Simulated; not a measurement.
# Bands of GaN along high-symmetry lines

GaN, hexagonal, space group P6₃mc (No. 186), with a = 3.180 Å and c = 5.166 Å. The bands below were taken from a PBEsol calculation by the program (a plane-wave cutoff of 1143 eV and 12 × 12 × 6 k-points). Dots are the computed points. Zero is the top of the valence band.

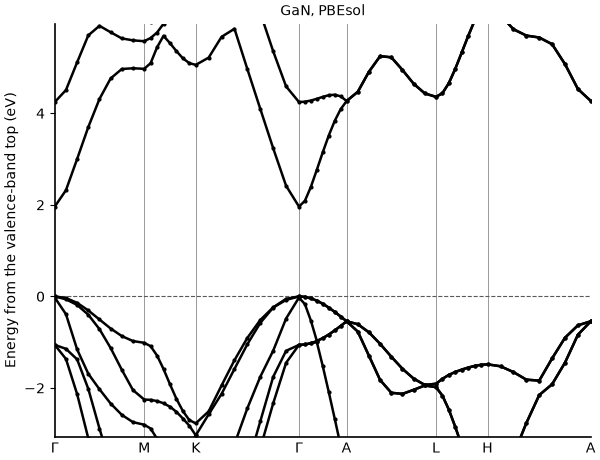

Both band edges lie at Γ on this path. The smallest gap on the path, 1.96 eV, is a vertical one to within 0.01 eV. Gaps from PBEsol tend to fall short of measured ones, often by a third or more.

| point | highest filled (eV) | lowest empty (eV) | difference (eV) |
| --- | --- | --- | --- |
| Γ | 0.00 | 1.96 | 1.96 |
| M | −1.01 | 4.97 | 5.99 |
| K | −2.77 | 5.06 | 7.83 |
| A | −0.54 | 4.27 | 4.81 |
| L | −1.91 | 4.36 | 6.27 |
| H | −1.49 | 6.43 | 7.92 |

Some of these levels lie outside the frame of the plot.

Run times and hardware (PBEsol, GaN, 4 atoms, k-mesh 12×12×6, cutoff 1142.9 eV), all on 4 threads of Arm Neoverse V1, shared host:

| run | dense mesh | wall time |
| --- | --- | --- |
| SCF | – | 7.5 s |
| SCF, dense-mesh levels and bands, from a saved state | 18×18×10 | 28 s |
